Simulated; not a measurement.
# SiNH₅ (singlet): the correlation ladder at distance N1–H4 along a hydrogen transfer = 1.734 Å, cc-pVDZ

Aim: climb from Hartree-Fock through coupled cluster and multireference methods for SiNH₅ (singlet) at one geometry and basis, and see what each rung misses.

Program: an electronic-structure code, Gaussian basis. Level of theory: cc-pVDZ, core rule «outside noble gas», up to 6 orbitals frozen. These are calculated values, not measurements.

Plan: UHF; CCSD(T) on RHF; CCSD(T) on UHF; BCCD(T) on RHF; CISD; CCSDT(Q) on RHF; CASSCF and MRCISD+Q, 2 electrons in 2 orbitals; CASSCF and NEVPT2, 2 electrons in 2 orbitals; CASSCF and MRCISD+Q, 8 electrons in 8 orbitals; CASSCF and NEVPT2, 8 electrons in 8 orbitals.

7 further runs of the same task are left out: 1 for a mislabelled method, 3 that didn't finish, 3 set aside as unsound or not needed.

**1. The system**

The geometry derives from fragments relaxed apart (PBE0/def2-TZVP) and kept rigid, so it is no stationary point. A hydrogen atom is moved between rigid fragments.

7 atoms, charge 0, spin multiplicity 1.

Atoms are counted from 1 here; the program's logs count them from 0.

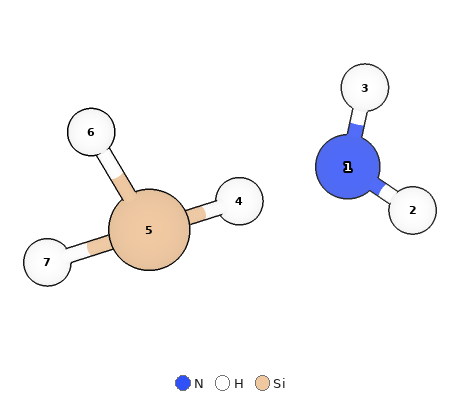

The structure; nitrogen blue, hydrogen white, silicon light orange; atoms are numbered from 1 in the order of the file.

In the tables R marks a restricted determinant and U an unrestricted one; 'frontier' is the active space of 8 electrons in 8 orbitals; 'pair' is the active space of 2 electrons in 2 orbitals; energies count from the table's Hartree-Fock row.

**2. UHF**

Contents of in.yaml:

```yaml
crystal:
  periodic: [false, false, false]
  atoms:
    - {symbol: N, position_ang: [-2.077666, 0.025300, -0.018825]}
    - {symbol: H, position_ang: [-2.374946, 0.993134, -0.018825]}
    - {symbol: H, position_ang: [-2.374945, -0.376999, 0.861435]}
    - {symbol: H, position_ang: [-0.343666, 0.025300, -0.018825]}
    - {symbol: Si, position_ang: [1.096334, 0.025300, -0.018825]}
    - {symbol: H, position_ang: [1.708514, -0.848984, 1.071187]}
    - {symbol: H, position_ang: [1.708514, -0.848984, -1.108837]}
basis:
  gaussian: {orbitals: cc-pVDZ}
magnetization: {spin_polarized: true, initial_magnetization: 0}
hamiltonian: {xc: hf}
output: {orbitals: {seedname: orbitals}}
```

Started as:

```
dft run in.yaml --threads 1 --pin off --events-out ev --progress --plain --max-ram 2393MiB
```

The program printed:

```text
Functional definition: HF
  name "HF"
  cite "Fock, Z. Phys. 61, 126 (1930) doi:10.1007/BF01340294"
  parent pbe
  exchange = exact_x
  correlation = 0
534 factors; integrals over basis functions are off by at most 1.5e-3 eV
mean field evaluation 1: about -9411.1735 eV, gradient 2.9e1 eV
mean field evaluation 2: about -9411.1741 eV, gradient 2.9e1 eV
mean field evaluation 4: about -9416.2556 eV, gradient 4.8e0 eV
mean field evaluation 8: about -9416.6869 eV, gradient 7.3e-2 eV
mean field evaluation 16: about -9419.0436 eV, gradient 3.4e0 eV
mean field evaluation 32: about -9419.5796 eV, gradient 2.2e-5 eV
mean field evaluation 64: about -9412.8425 eV, gradient 9.8e0 eV
mean field -9419.57958392 eV, -346.1631648886 hartree, gradient 1.7e-5 eV, S^2 0.994693; 4 other end points of the search recorded, 0 dependent functions left out
reference -9419.57958392 eV, -346.1631648886 hartree; 13, 13 occupied and 44, 44 virtual orbitals, 534 factors
Total energy: -9419.57958392 eV, -346.1631648886 hartree
```

It took 1.1 s on 1 thread of Intel Xeon 6975P-C, shared host.

From the report: ⟨S²⟩ of the determinant 0.995 (pure singlet: 0.00). The determinant is far from a pure spin state, so its energy mixes those of several spin states (harmless only where they are near-degenerate, as at dissociation).

The unrestricted solution breaks the spin symmetry, so the restricted determinant is unstable here.

**3. CCSD(T) on RHF**

in.yaml, as its differences from that of step 2:

```diff
@@ -12,4 +12,3 @@
   gaussian: {orbitals: cc-pVDZ}
-magnetization: {spin_polarized: true, initial_magnetization: 0}
-hamiltonian: {xc: hf}
-output: {orbitals: {seedname: orbitals}}
+magnetization: {spin_polarized: false}
+correlation: {method: ccsd_t, electrons: outside_noble_gas}
```

The command is unchanged.

The program printed, cut to the lines that bear on the results:

```text
Functional definition: HF
  name "HF"
  cite "Fock, Z. Phys. 61, 126 (1930) doi:10.1007/BF01340294"
  parent pbe
[...]
534 factors; integrals over basis functions are off by at most 1.5e-3 eV
[...]
mean field -9416.68675896 eV, -346.0568555323 hartree, gradient 2.7e-6 eV, S^2 0.000000; 2 other end points of the search recorded, 0 dependent functions left out; unrestricted orbitals would lower it
[...]
unrestricted determinant -9419.57958392 eV, -346.1631648886 hartree, S^2 0.9947
6 core orbitals not correlated: weight in the atoms' cores, before any rotation towards them, 1.000 or more for the frozen orbitals, at most 0.000 for the correlated occupied ones
reference -9416.68675896 eV, -346.0568555323 hartree; 7, 7 occupied and 44, 44 virtual orbitals, 534 factors
second order -9.03501369 eV of doubles, -0.00000000 eV of singles
cycle   1  -9.33399446 eV  change   -9.5e-1 eV  update   1.2e-1
[...]
cycle  17  -10.30885869 eV  change   -6.6e-7 eV  update   2.3e-6
perturbative correction -0.74810714 eV, -0.0274924303 hartree
WARN: these amplitudes may be one of several solutions (largest doubles amplitude 0.45, level shift 2.03 eV)
Total energy: -9427.74372479 eV, -346.4631915318 hartree
```

Wall time 2 s (1 thread of Intel Xeon 6975P-C, shared host).

From the report: correlation -11.0570 eV; T1 0.046; largest double amplitude 0.45. The report flags that the cluster equations may have other roots.

**4. CCSD(T) on UHF**

in.yaml, as its differences from that of step 3:

```diff
@@ -12,3 +12,3 @@
   gaussian: {orbitals: cc-pVDZ}
-magnetization: {spin_polarized: false}
+magnetization: {spin_polarized: true, initial_magnetization: 0}
 correlation: {method: ccsd_t, electrons: outside_noble_gas}
```

Launched as before.

The program printed, cut to the lines that bear on the results:

```text
Functional definition: HF
  name "HF"
  cite "Fock, Z. Phys. 61, 126 (1930) doi:10.1007/BF01340294"
  parent pbe
[...]
534 factors; integrals over basis functions are off by at most 1.5e-3 eV
[...]
mean field -9419.57958392 eV, -346.1631648886 hartree, gradient 2.7e-6 eV, S^2 0.994693; 8 other end points of the search recorded, 0 dependent functions left out
determinant -9419.57958392 eV, -346.1631648886 hartree, with singles and doubles -9427.53579183 eV, -346.4555501363 hartree
determinant -9417.39743070 eV, -346.0829722370 hartree, with singles and doubles -9425.41928113 eV, -346.3777698030 hartree
determinant -9416.68675896 eV, -346.0568555323 hartree, with singles and doubles -9426.99465659 eV, -346.4356637831 hartree
6 core orbitals not correlated: weight in the atoms' cores, before any rotation towards them, 1.000 or more for the frozen orbitals, at most 0.000 for the correlated occupied ones
reference -9419.57958392 eV, -346.1631648886 hartree; 7, 7 occupied and 44, 44 virtual orbitals, 534 factors
second order -6.70804587 eV of doubles, -0.00000000 eV of singles
cycle   1  -7.95651381 eV  change   -3.1e-4 eV  update   2.3e-3
[...]
cycle  13  -7.95924528 eV  change    4.8e-7 eV  update   9.2e-6
perturbative correction -0.16478292 eV, -0.0060556608 hartree
Total energy: -9427.70361213 eV, -346.4617174186 hartree
```

Run time: 5.5 s. Hardware: 1 thread of Intel Xeon 6975P-C, shared host.

From the report: ⟨S²⟩ of the determinant 0.995 (pure singlet: 0.00); correlation -8.1240 eV; T1 0.017; largest double amplitude 0.04. The determinant is far from a pure spin state, so its energy mixes those of several spin states (harmless only where they are near-degenerate, as at dissociation).

**5. BCCD(T) on RHF**

in.yaml, as its differences from that of step 4:

```diff
@@ -12,3 +12,3 @@
   gaussian: {orbitals: cc-pVDZ}
-magnetization: {spin_polarized: true, initial_magnetization: 0}
-correlation: {method: ccsd_t, electrons: outside_noble_gas}
+magnetization: {spin_polarized: false}
+correlation: {method: bccd_t, electrons: outside_noble_gas}
```

The command is unchanged.

The program printed, cut to the lines that bear on the results:

```text
Functional definition: HF
  name "HF"
  cite "Fock, Z. Phys. 61, 126 (1930) doi:10.1007/BF01340294"
  parent pbe
[...]
534 factors; integrals over basis functions are off by at most 1.5e-3 eV
[...]
mean field -9416.68675896 eV, -346.0568555323 hartree, gradient 2.7e-6 eV, S^2 0.000000; 2 other end points of the search recorded, 0 dependent functions left out; unrestricted orbitals would lower it
[...]
unrestricted determinant -9419.57958392 eV, -346.1631648886 hartree, S^2 0.9947
6 core orbitals not correlated: weight in the atoms' cores, before any rotation towards them, 1.000 or more for the frozen orbitals, at most 0.000 for the correlated occupied ones
reference -9416.68675896 eV, -346.0568555323 hartree; 7, 7 occupied and 44, 44 virtual orbitals, 534 factors
second order -9.03501369 eV of doubles, -0.00000000 eV of singles
cycle   1  -9.38338900 eV  change    -1.0e0 eV  update   1.2e-1
[...]
cycle  18  -10.27957581 eV  change   -1.9e-6 eV  update   2.1e-6
perturbative correction -0.76006278 eV, -0.0279317919 hartree
WARN: these amplitudes may be one of several solutions (largest doubles amplitude 0.45, level shift 2.03 eV)
Total energy: -9427.72639755 eV, -346.4625547676 hartree
```

Run time: 2.1 s. Hardware: 1 thread of Intel Xeon 6975P-C, shared host.

From the report: correlation -11.0396 eV; largest double amplitude 0.45. The report flags that the cluster equations may have other roots.

**6. CISD**

in.yaml, as its differences from that of step 5:

```diff
@@ -12,3 +12,2 @@
   gaussian: {orbitals: cc-pVDZ}
-magnetization: {spin_polarized: false}
-correlation: {method: bccd_t, electrons: outside_noble_gas}
+correlation: {active_space: {ras: {orbitals: [7, 0, 44], electrons: 14, max_holes: 2, max_particles: 2}, fixed_orbitals: true}}
```

Same command.

The program printed:

```text
Functional definition: HF
  name "HF"
  cite "Fock, Z. Phys. 61, 126 (1930) doi:10.1007/BF01340294"
  parent pbe
  exchange = exact_x
  correlation = 0
534 factors; integrals over basis functions are off by at most 1.5e-3 eV
mean field evaluation 1: about -9411.1735 eV, gradient 4.1e1 eV
mean field evaluation 2: about -9411.1741 eV, gradient 4.1e1 eV
mean field evaluation 4: about -9416.2556 eV, gradient 6.8e0 eV
mean field evaluation 8: about -9416.6869 eV, gradient 1.0e-1 eV
mean field evaluation 16: about -9414.4004 eV, gradient 2.4e1 eV
mean field -9416.68675896 eV, -346.0568555323 hartree, gradient 2.7e-6 eV, S^2 0.000000; 2 other end points of the search recorded, 0 dependent functions left out
reference -9416.68675896 eV, -346.0568555323 hartree; 13, 13 occupied and 44, 44 virtual orbitals, 534 factors
state -9425.53092447 eV, -346.3818726199 hartree
Total energy: -9425.53092447 eV, -346.3818726199 hartree
```

Run time: 2.9 s. Hardware: 1 thread of Intel Xeon 6975P-C, shared host.

From the report: 135,213 determinants.

**7. CCSDT(Q) on RHF**

in.yaml, as its differences from that of step 6:

```diff
@@ -12,2 +12,3 @@
   gaussian: {orbitals: cc-pVDZ}
-correlation: {active_space: {ras: {orbitals: [7, 0, 44], electrons: 14, max_holes: 2, max_particles: 2}, fixed_orbitals: true}}
+magnetization: {spin_polarized: false}
+correlation: {method: ccsdt_q, electrons: outside_noble_gas}
```

Launched as before.

The program printed, cut to the lines that bear on the results:

```text
Functional definition: HF
  name "HF"
  cite "Fock, Z. Phys. 61, 126 (1930) doi:10.1007/BF01340294"
  parent pbe
[...]
1091 factors; integrals over basis functions are off by at most 2.2e-7 eV
[...]
mean field -9416.68680888 eV, -346.0568573669 hartree, gradient 2.6e-6 eV, S^2 0.000000; 2 other end points of the search recorded, 0 dependent functions left out; unrestricted orbitals would lower it
[...]
unrestricted determinant -9419.57963916 eV, -346.1631669186 hartree, S^2 0.9947
6 core orbitals not correlated: weight in the atoms' cores, before any rotation towards them, 1.000 or more for the frozen orbitals, at most 0.000 for the correlated occupied ones
reference -9416.68680888 eV, -346.0568573669 hartree; 7, 7 occupied and 44, 44 virtual orbitals, 1091 factors
second order -9.03506674 eV of doubles, -0.00000000 eV of singles
cycle   1  -9.33398286 eV  change   -9.5e-1 eV  update   1.3e-1
[...]
cycle  26  -11.05695285 eV  change   -2.7e-7 eV  update   4.0e-7
perturbative correction -0.09429562 eV, -0.0034653001 hartree
WARN: these amplitudes may be one of several solutions (largest doubles amplitude 0.64, level shift 2.03 eV)
Total energy: -9427.83805735 eV, -346.4666581895 hartree
```

It took 68 s on 1 thread of Intel Xeon 6975P-C, shared host; peak memory 1.2 GiB.

From the report: correlation -11.1512 eV; T1 0.061; largest double amplitude 0.64. The report flags that the cluster equations may have other roots.

[end of part 1 of 2]
